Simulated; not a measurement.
## Field-gradient calculation of MgCr$_{2}$P$_{2}$O$_{10}$

- system: MgCr$_{2}$P$_{2}$O$_{10}$ (15 atoms in the cell)
- method: DFT, PBE, plane-wave PAW, default files, scalar-relativistic, no spin polarisation

The structure derives from a Materials Project entry. Figures and captions count atoms from 1; the log counts them from 0 in places.

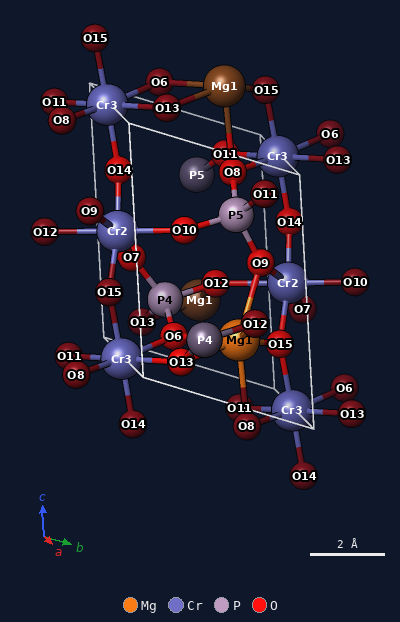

Figure 1. The input geometry (ball-and-stick view of the cell of the calculation, seen slightly off an axis; neighbours outside the cell are drawn fainter; atoms are numbered from 1 in the order of the input).

Results in brief

| quantity | value |
| --- | --- |
| outcome | converged |
| space group (tolerance 0.01 Å) | P1 (1) |
| electrons treated | 108 |
| free energy | −15870.9349 eV |
| Fermi energy | 6.715 eV |
| pressure | −4.29 GPa |
| field gradient V_zz (10²¹ V/m²) | Mg −2.58, Cr −11.31, Cr −8.81, P 1.57, P −1.21, O 9.41, O 9.83, O 9.03 (the first 8 of 15 sites) |
| largest force (length of the vector) | 1.196 eV/Å |
| hardware | 1 thread of Arm Neoverse V2, 24 GiB of memory available, shared host |
| wall time | 1.8 min |
| peak memory | 0.69 GiB |

The run has no spin polarisation, so a magnetic state may lie lower.

The input
```yaml
crystal:
  lattice:
    - [5.2564464924, 0.0, 0.0]
    - [-0.9038547019, 5.2763788008, 0.0]
    - [-1.9052035772, -2.3489691492, 6.2539757687]
  atoms:
    - { symbol: Mg, position: [0.785689, 0.629149, 0.241016] }
    - { symbol: Cr, position: [0.502548, 0.006172, 0.497651] }
    - { symbol: Cr, position: [0.501966, 0.987366, 0.992032] }
    - { symbol: P, position: [0.179414, 0.33788, 0.245347] }
    - { symbol: P, position: [0.837528, 0.644439, 0.745188] }
    - { symbol: O, position: [0.399674, 0.329545, 0.134339] }
    - { symbol: O, position: [0.205451, 0.148839, 0.37671] }
    - { symbol: O, position: [0.656136, 0.678345, 0.891203] }
    - { symbol: O, position: [0.775237, 0.78785, 0.575742] }
    - { symbol: O, position: [0.785863, 0.342571, 0.614787] }
    - { symbol: O, position: [0.135185, 0.754631, 0.89701] }
    - { symbol: O, position: [0.204678, 0.638518, 0.374029] }
    - { symbol: O, position: [0.876432, 0.258736, 0.09346] }
    - { symbol: O, position: [0.445966, 0.045585, 0.737661] }
    - { symbol: O, position: [0.588989, 0.916762, 0.253232] }
kpoints:
  mp_grid: { grid: [5, 5, 4] }
scf:
  occupations: { method: fermi_dirac, width: 0.02 }
hamiltonian:
  xc: pbe
  pseudopotentials: { kind: paw }
output:
  forces: true
  stress: true
  populations: true
  efg:
    quadrupole_moments_barn: { Mg: 0.1994, Cr: -0.15, O: -0.02558 }
    contact_densities: true
```

Run as:
```bash
dft run input.yaml --threads 1 --pin off --max-ram 2560MiB --backend cpu --events-out ev --progress --plain --runs-dir out
```

What the program printed
```
Engine: dft, aarch64-unknown-linux-gnu
Pseudopotentials: kind: paw
Pseudopotential: Mg, paw, valence charge 10, recommended cutoff 420 eV (normal), Mg.paw
Pseudopotential: Cr, paw, valence charge 14, recommended cutoff 420 eV (normal), Cr.paw
Pseudopotential: P, paw, valence charge 5, recommended cutoff 420 eV (normal), P.paw
Pseudopotential: O, paw, valence charge 6, recommended cutoff 420 eV (normal), O.paw
Functional definition: PBE
  parameter kappa = 0.804
  parameter beta = 0.06672455060314922
  exchange = pbe_x(kappa = kappa, mu = beta*pi^2/3)
  correlation = pbe_c(beta = beta)
Crystal: 15 atoms, lattice volume = 173.454 Å³
Basis set: ecut = 420 eV, 3397 PW (Γ), exchange–correlation on 72×72×96 points (8 copies of the dense FFT grid, shifted against one another)
Bands: 69, of which v1, the nominal top of the filled ones, is band 54 counted from 1 (53 counted from 0)
Symmetry: 1 space group operations
Space group: P1 (ITA 1), of the structure as read, at distance tolerance 5.6e-5 Å
k-points: 51 of 100 (time reversal used)
Non-local potential: Mg, projectors of the file, l = 0: 3, l = 1: 2, l = 2: 1
Non-local potential: Cr, projectors of the file, l = 0: 3, l = 1: 2, l = 2: 3, l = 3: 1
Non-local potential: P, projectors of the file, l = 0: 2, l = 1: 2, l = 2: 2
Non-local potential: O, projectors of the file, l = 0: 2, l = 1: 2, l = 2: 1
PAW form: soft (Blöchl's): semilocal exchange-correlation on the pseudo side does not see the compensation charge
PAW one-centre angular grid: Mg, 110 points (default); XC on 64 Gauss nodes
PAW one-centre angular grid: Cr, 590 points (default); XC on 64 Gauss nodes
PAW one-centre angular grid: P, 110 points (default); XC on 64 Gauss nodes
PAW one-centre angular grid: O, 110 points (default); XC on 64 Gauss nodes
Initial density: superposition of atomic densities (neutral atoms: chi_scale 0, normalization atom), corrected by the library's trained network
Initial wavefunctions: pseudopotential atomic-orbital guess
Functional: x = pbe(κ = 0.804, μ = 0.2195149727645171), c = pbe(β = 0.06672455060314922)
SCF iter   1: F=—  HF=-15871.004480 eV  |F-HF|=—  |Δ(HF+E_count)|=         —  Δρ=2.13e-2  dr2=3.31e-1  ethr=1.77e-3  ⟨swp⟩=7.4  Hψ=16511  notcnv=0  defer=82
preconditioner: auto → LDOS  [metal: Δε(μ)=0.008 eV  Ē_g=12.510 eV  σ=0.020 eV  W_gap=0.09  n_scr=36 (ndim 8)  ℏωp=25.8 eV  f_vac=0.117  D(μ)=13.05/eV (n_scr^D=146)  β→1.0]
SCF iter   2: F=—  HF=-15871.313115 eV  |F-HF|=—  |Δ(HF+E_count)|=   3.09e-1  Δρ=5.34e-2  dr2=1.72e0  ethr=3.06e-4  ⟨swp⟩=3.0  Hψ=7427  notcnv=0  defer=348  recentre
SCF iter   3: F=—  HF=-15870.939787 eV  |F-HF|=—  |Δ(HF+E_count)|=   3.73e-1  Δρ=6.19e-3  dr2=4.41e-2  ethr=3.06e-4  ⟨swp⟩=2.5  Hψ=6343  notcnv=0  defer=348
SCF iter   4: F=—  HF=-15870.935631 eV  |F-HF|=—  |Δ(HF+E_count)|=   4.16e-3  Δρ=2.22e-3  dr2=6.14e-3  ethr=4.09e-5  ⟨swp⟩=2.4  Hψ=4514  notcnv=0  defer=347
SCF iter   5: F=—  HF=-15870.935142 eV  |F-HF|=—  |Δ(HF+E_count)|=   4.88e-4  Δρ=1.01e-3  dr2=1.02e-3  ethr=5.69e-6  ⟨swp⟩=2.0  Hψ=4121  notcnv=0  defer=347
SCF iter   6: F=—  HF=-15870.934990 eV  |F-HF|=—  |Δ(HF+E_count)|=   1.52e-4  Δρ=6.02e-4  dr2=4.56e-4  ethr=9.48e-7  ⟨swp⟩=1.3  Hψ=3216  notcnv=0  defer=347
SCF iter   7: F=—  HF=-15870.934961 eV  |F-HF|=—  |Δ(HF+E_count)|=   2.91e-5  Δρ=4.47e-4  dr2=2.37e-4  ethr=4.22e-7  ⟨swp⟩=1.8  Hψ=3252  notcnv=0  defer=347
SCF iter   8: F=—  HF=-15870.934934 eV  |F-HF|=—  |Δ(HF+E_count)|=   2.75e-5  Δρ=2.12e-4  dr2=8.50e-5  ethr=2.19e-7  ⟨swp⟩=1.7  Hψ=3281  notcnv=0  defer=347
SCF iter   9: F=—  HF=-15870.934920 eV  |F-HF|=—  |Δ(HF+E_count)|=   1.33e-5  Δρ=1.26e-4  dr2=2.70e-5  ethr=7.87e-8  ⟨swp⟩=2.0  Hψ=3814  notcnv=0  defer=347
SCF iter  10: F=—  HF=-15870.934917 eV  |F-HF|=—  |Δ(HF+E_count)|=   3.43e-6  Δρ=8.70e-5  dr2=1.75e-5  ethr=2.50e-8  ⟨swp⟩=1.9  Hψ=3844  notcnv=0  defer=347
SCF iter  11: F=—  HF=-15870.934917 eV  |F-HF|=—  |Δ(HF+E_count)|=   1.44e-7  Δρ=7.28e-5  dr2=1.17e-5  ethr=1.62e-8  ⟨swp⟩=1.5  Hψ=3359  notcnv=0  defer=347
SCF iter  12: F=—  HF=-15870.934916 eV  |F-HF|=—  |Δ(HF+E_count)|=   2.27e-7  Δρ=5.28e-5  dr2=4.52e-6  ethr=1.09e-8  ⟨swp⟩=1.5  Hψ=3291  notcnv=0  defer=347
SCF iter  13: F=—  HF=-15870.934916 eV  |F-HF|=—  |Δ(HF+E_count)|=   4.10e-7  Δρ=2.11e-5  dr2=8.58e-7  ethr=4.18e-9  ⟨swp⟩=1.6  Hψ=3413  notcnv=0  defer=347
SCF iter  14: F=—  HF=-15870.934916 eV  |F-HF|=—  |Δ(HF+E_count)|=   1.32e-8  Δρ=1.38e-5  dr2=3.64e-7  ethr=7.94e-10  ⟨swp⟩=1.8  Hψ=3532  notcnv=0  defer=347
SCF iter  15: F=—  HF=-15870.934916 eV  |F-HF|=—  |Δ(HF+E_count)|=   2.77e-8  Δρ=1.01e-5  dr2=1.61e-7  ethr=3.37e-10  ⟨swp⟩=1.8  Hψ=3496  notcnv=0  defer=347
SCF iter  16: F=-15870.934916 eV  HF=-15870.934916 eV  |F-HF|=4.05e-8  |Δ(HF+E_count)|=   1.37e-8  Δρ=5.18e-6  dr2=4.84e-8  ethr=9.26e-11  ⟨swp⟩=13.2  Hψ=15003  notcnv=0
SCF 1 converged in 16 iterations: F = -15870.934916 eV  dr2 = 4.84e-8
  greatest PAW one-centre occupation: 1.000 electrons in one spin orbital (limit 2), on the Cr atom at site 1 (counted from 0), in its partial waves of l = 0
```

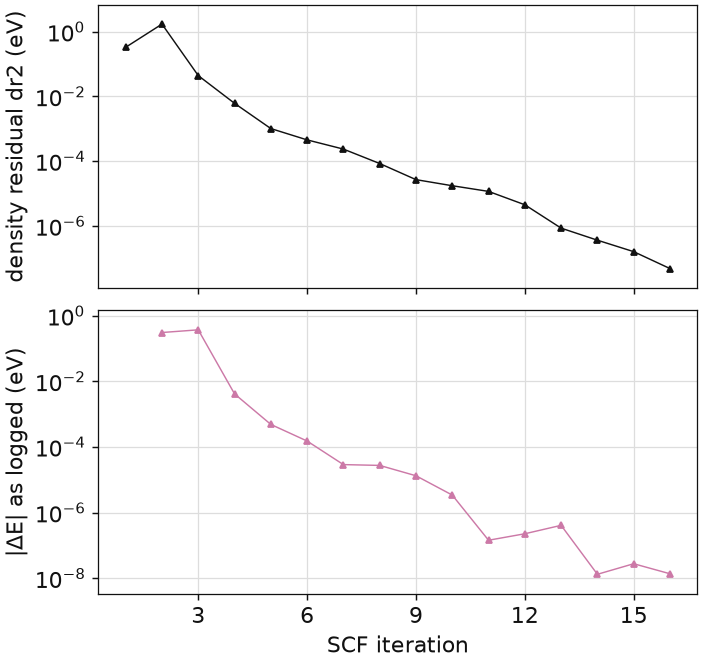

Figure 2. Convergence of the self-consistent field: density residual dr2 and size of the energy change against the SCF iteration. The residual comes down, with one marked jump up, by a factor of about 5, at step 2.

```
SCF converged after 16 iterations
Free energy (F): -15870.934916 eV
Harris-Foulkes:  -15870.934916 eV  (|F-HF|=4.05e-8)
Internal energy: -15870.908592 eV  (E = F + TS)
E sigma→0 (E₀):  -15870.921754 eV
Entropy (-TS):   -0.026324 eV (-1.755 meV/atom)
Fermi energy:    6.715484 eV
--- Per-component energies (eV) ---
  E_band       = -1185.689408
  E_kinetic    = 2669.061229
  E_local      = -10284.695795  (includes V_loc(G=0)·N_el)
  E_nonlocal   = 787.143419
  E_hartree    = 3983.866139
  E_xc         = -1169.256048
  E_vxc        = -1456.678864  (∫ρ·V_xc dr)
  E_paw        = -5396.355624  (= ΣΔE_a)
  E_vpaw       = -868.268183  (= ΣTr[D̂ρ^β])
  E_aug_tail   = 0.025455  (compensation charges beyond the density's cutoff)
  E_ewald      = -6460.697366
  E_smearing   = -0.026324  (= −TS)
  E_closure    = -0.000000  (closes the sum)
  Σ components = -15870.934916   (vs F -15870.934916, Δ=0.00e0)
--- Forces (eV/Å), atoms counted from 1 ---
  atom   1  Mg    -0.11423233     0.04886400    -0.00436702
  atom   2  Cr     0.13639728    -0.34453432     0.69283657
  atom   3  Cr     0.07377159    -0.18588110    -0.95358257
  atom   4  P      0.08939759    -0.09612943     0.19244294
  atom   5  P     -0.42569162     0.20338809    -0.52774937
  atom   6  O      0.32131567    -0.14840833    -0.27136155
  atom   7  O      0.23655508    -0.14932224     0.28120029
  atom   8  O     -0.21244490     0.43723287     0.38854695
  atom   9  O     -0.10365939    -0.07577477     0.07588737
  atom  10  O     -0.27843366    -0.26168390    -0.22674254
  atom  11  O      0.91443868     0.41857428     0.49459032
  atom  12  O     -0.00268375     0.21355104     0.01150142
  atom  13  O     -0.38338883    -0.22125070    -0.30380490
  atom  14  O      0.14106350    -0.68318522     0.90050074
  atom  15  O     -0.39244491     0.84454810    -0.74989789
  max |Σ_I F_I| component: 4.00e-5 eV/Å
--- Stress (GPa, compression-positive) ---
       -2.981937      -0.260573       0.334945
       -0.260583      -4.247284       1.655063
        0.334948       1.655051      -5.650302
  P = ⅓ Tr σ = -4.2932 GPa (-42.932 kbar)
--- PAW observables at the nuclei: V_zz in 10²¹ V/m², potentials from the cell's mean, atoms counted from 1 ---
  atom   1  Mg V_zz =    -2.584399   η = 0.6960   by run symmetry: allowed   C_q = -12.4606 MHz
            electrostatic potential = -1100.923951 V   contact ρ = 7795.546310 e/Å³
  atom   2  Cr V_zz =   -11.313626   η = 0.2056   by run symmetry: allowed   C_q = +41.0343 MHz
            electrostatic potential = -2853.120328 V   contact ρ = 76329.358406 e/Å³
  atom   3  Cr V_zz =    -8.809707   η = 0.2715   by run symmetry: allowed   C_q = +31.9527 MHz
            electrostatic potential = -2853.180086 V   contact ρ = 76326.093066 e/Å³
  atom   4  P  V_zz =    +1.572369   η = 0.6937   by run symmetry: allowed
            electrostatic potential = -1489.156691 V   contact ρ = 16008.062335 e/Å³
  atom   5  P  V_zz =    -1.214977   η = 0.1337   by run symmetry: allowed
            electrostatic potential = -1489.340736 V   contact ρ = 16007.564144 e/Å³
  atom   6  O  V_zz =    +9.412440   η = 0.6544   by run symmetry: allowed   C_q = -5.8218 MHz
            electrostatic potential = -620.471416 V   contact ρ = 2156.085153 e/Å³
  atom   7  O  V_zz =    +9.827455   η = 0.3637   by run symmetry: allowed   C_q = -6.0785 MHz
            electrostatic potential = -620.760588 V   contact ρ = 2156.773264 e/Å³
  atom   8  O  V_zz =    +9.029623   η = 0.4329   by run symmetry: allowed   C_q = -5.5850 MHz
            electrostatic potential = -620.652303 V   contact ρ = 2156.744176 e/Å³
  atom   9  O  V_zz =    +9.517149   η = 0.3943   by run symmetry: allowed   C_q = -5.8866 MHz
            electrostatic potential = -620.771255 V   contact ρ = 2156.478739 e/Å³
  atom  10  O  V_zz =   +10.061327   η = 0.3456   by run symmetry: allowed   C_q = -6.2231 MHz
            electrostatic potential = -620.899811 V   contact ρ = 2156.689024 e/Å³
  atom  11  O  V_zz =   +10.079323   η = 0.1713   by run symmetry: allowed   C_q = -6.2343 MHz
            electrostatic potential = -620.788941 V   contact ρ = 2156.108171 e/Å³
  atom  12  O  V_zz =    +9.709324   η = 0.5071   by run symmetry: allowed   C_q = -6.0054 MHz
            electrostatic potential = -620.703300 V   contact ρ = 2156.262952 e/Å³
  atom  13  O  V_zz =   +10.016387   η = 0.2648   by run symmetry: allowed   C_q = -6.1954 MHz
            electrostatic potential = -620.596077 V   contact ρ = 2156.037168 e/Å³
  atom  14  O  V_zz =    +1.731682   η = 0.6152   by run symmetry: allowed   C_q = -1.0711 MHz
            electrostatic potential = -620.497350 V   contact ρ = 2160.022897 e/Å³
  atom  15  O  V_zz =    +3.236137   η = 0.5817   by run symmetry: allowed   C_q = -2.0016 MHz
            electrostatic potential = -621.067156 V   contact ρ = 2157.691316 e/Å³
--- Band table (eV; the first three rows and the last of 51) ---
  k-point 0: bands = ["-68.3246", "-66.1839", "-66.0048", "-37.6435", "-37.4851", "-37.4527", "-37.4157", "-37.2894", "-37.2390", "-35.1227", "-35.0756", "-35.0481", "-15.5190", "-15.0555", "-13.1194", "-12.9396", "-12.8165", "-12.6236", "-12.6142", "-12.4826", "-11.8332", "-11.1168", "-3.4201", "-2.6718", "-1.2162", "-0.8590", "-0.6850", "-0.4558", "0.0408", "0.0749", "0.3828", "1.0788", "1.2489", "1.3901", "1.5102", "1.9102", "2.0497", "2.3514", "2.6297", "2.7227", "2.9929", "3.2344", "3.3646", "3.6788", "3.7574", "3.8933", "4.0491", "4.1539", "4.3197", "4.5616", "4.6356", "4.8108", "6.4486", "6.5520", "6.6078", "6.6821", "7.4170", "8.0888", "8.5798", "8.9267", "8.9410", "10.6328", "10.9386", "13.5556", "14.0109", "14.4743", "14.7192", "15.0063", "15.2167"]
  k-point 1: bands = ["-68.3246", "-66.1839", "-66.0048", "-37.6430", "-37.4849", "-37.4529", "-37.4157", "-37.2895", "-37.2394", "-35.1227", "-35.0756", "-35.0481", "-15.4908", "-15.0896", "-13.1206", "-12.9092", "-12.8200", "-12.6704", "-12.6136", "-12.4782", "-11.7313", "-11.2063", "-3.3782", "-2.8212", "-1.0930", "-0.7626", "-0.6310", "-0.4623", "-0.1023", "0.0400", "0.5309", "1.0622", "1.3547", "1.5058", "1.6370", "1.8276", "2.0797", "2.2187", "2.4901", "2.6529", "3.0671", "3.2709", "3.3496", "3.5038", "3.7055", "3.8071", "3.9592", "4.0590", "4.2879", "4.5441", "4.6599", "4.8363", "6.5353", "6.5899", "6.6798", "6.7666", "7.6866", "7.8844", "8.6368", "8.8920", "9.0135", "10.3806", "11.3446", "13.3980", "13.9213", "14.5280", "14.7177", "14.9753", "15.1343"]
  k-point 2: bands = ["-68.3246", "-66.1839", "-66.0048", "-37.6425", "-37.4848", "-37.4531", "-37.4157", "-37.2896", "-37.2398", "-35.1227", "-35.0756", "-35.0481", "-15.4571", "-15.1291", "-13.1216", "-12.8578", "-12.8364", "-12.7205", "-12.6136", "-12.4755", "-11.5740", "-11.3538", "-3.3133", "-2.9749", "-0.9704", "-0.6643", "-0.5454", "-0.4198", "-0.2759", "-0.1512", "0.7930", "1.2433", "1.3782", "1.5395", "1.7483", "1.8439", "1.9956", "2.1184", "2.5144", "2.6326", "2.7947", "3.1516", "3.3447", "3.4263", "3.6536", "3.7533", "3.8722", "4.0376", "4.2468", "4.5317", "4.7044", "4.8906", "6.5415", "6.6000", "6.8226", "7.1639", "7.4848", "7.7671", "8.7209", "8.8248", "9.3191", "9.9896", "11.9928", "12.8562", "13.8995", "14.6243", "14.6712", "14.9697", "15.0883"]
  k-point 50: bands = ["-68.3246", "-66.1839", "-66.0048", "-37.6430", "-37.4850", "-37.4529", "-37.4158", "-37.2895", "-37.2394", "-35.1227", "-35.0756", "-35.0482", "-15.3926", "-15.0614", "-13.3268", "-12.9144", "-12.7858", "-12.7163", "-12.6082", "-12.5194", "-11.7090", "-11.2049", "-2.8571", "-2.6939", "-1.0458", "-0.6637", "-0.5279", "-0.4456", "-0.3094", "0.0454", "0.5432", "0.9113", "1.2741", "1.5017", "1.6251", "1.7550", "2.2237", "2.3355", "2.6362", "2.7663", "2.8772", "2.9885", "3.2321", "3.2803", "3.5407", "3.7076", "3.8241", "3.9672", "4.2002", "4.3782", "4.5188", "4.6654", "6.6184", "6.6825", "6.7748", "6.9243", "7.6833", "7.8865", "8.3098", "8.6941", "9.1649", "10.5504", "12.4082", "13.6962", "14.2180", "14.4059", "14.6374", "14.8769", "15.2876"]
--- Löwdin populations: 15 sites ---
  site symbol       q [e]
     0     Mg      8.3615
     1     Cr     12.7398
     2     Cr     12.7660
     3      P      2.8617
     4      P      2.8352
     5      O      6.8285
     6      O      6.7353
     7      O      6.7728
     8      O      6.8140
     9      O      6.7044
    10      O      6.7137
    11      O      6.8400
    12      O      6.8340
    13      O      6.3966
    14      O      6.7182
  spilling = 0.009984 (of n_electrons = 108.000000)
```

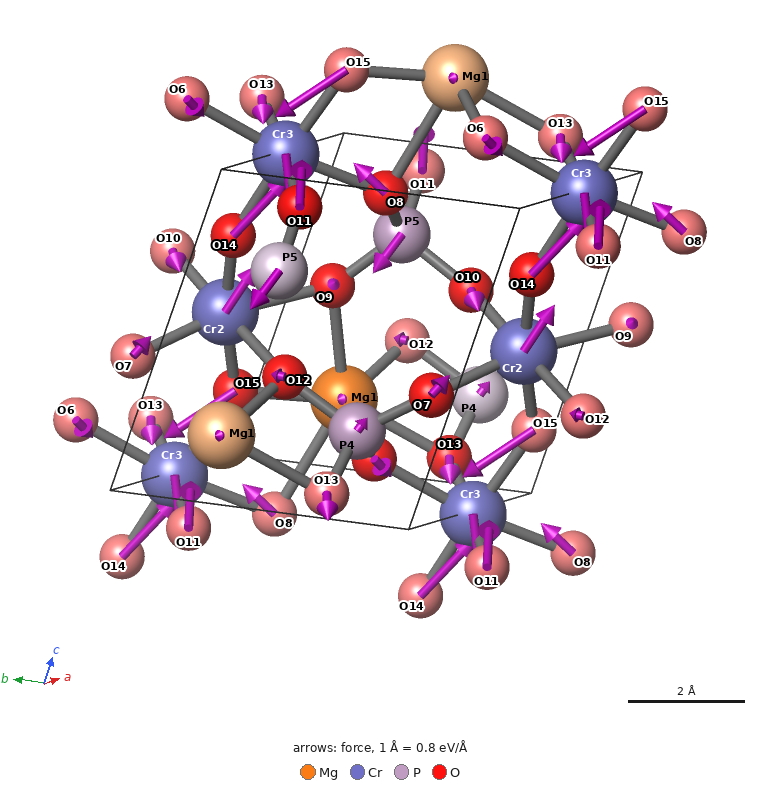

Figure 3. Forces on the atoms as pink arrows (ball-and-stick view of the cell of the calculation, seen at an oblique angle; neighbours outside the cell are drawn fainter; atoms are numbered from 1 in the order of the input). The largest act on O15 (1.20 eV/Å); O14 (1.14 eV/Å); O11 (1.12 eV/Å); Cr3 (0.97 eV/Å), among others. The geometry is not a stationary point of this energy.
